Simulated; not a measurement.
# Infrared lines of RbCaH₃

RbCaH₃, cubic, space group Pm3̄m (No. 221), with a = 4.397 Å. The modes were computed with LDA by density-functional perturbation theory on 2 × 2 × 2 wavevectors (a plane-wave cutoff of 844 eV and 6 × 6 × 6 k-points), at the computed lattice constants. Each line is drawn with a width of 8 cm⁻¹, chosen for the plot; the lines are those of transverse modes, and the longitudinal ones of polar modes lie higher.

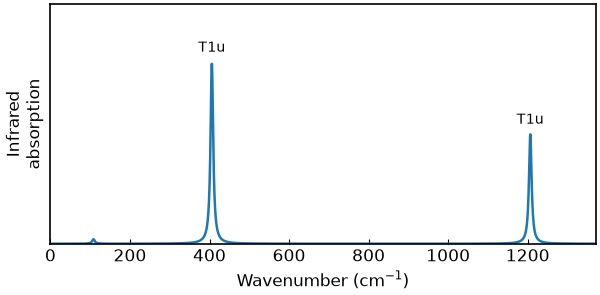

Of the 15 modes at the zone centre three are acoustic. The other 12 lie at four frequencies. In the infrared spectrum the T1u mode at 405.9 cm⁻¹ is the strongest. The vibrations raise the dielectric constant from 3.46 (electrons alone) to 11.88.

| frequency (cm⁻¹) | modes | symmetry | infrared (strongest = 100) |
| --- | --- | --- | --- |
| 108.3 | 3 | T1u | 2.5 |
| 349.5 | 3 | T2u | 0 |
| 405.9 | 3 | T1u | 100 |
| 1206.5 | 3 | T1u | 60 |

The run (DFPT phonons, LDA, RbCaH3, 5 atoms, k-mesh 6×6×6, cutoff 843.6 eV, q-mesh 2×2×2) took 1.8 min on 4 threads of Arm Neoverse V2, shared host.
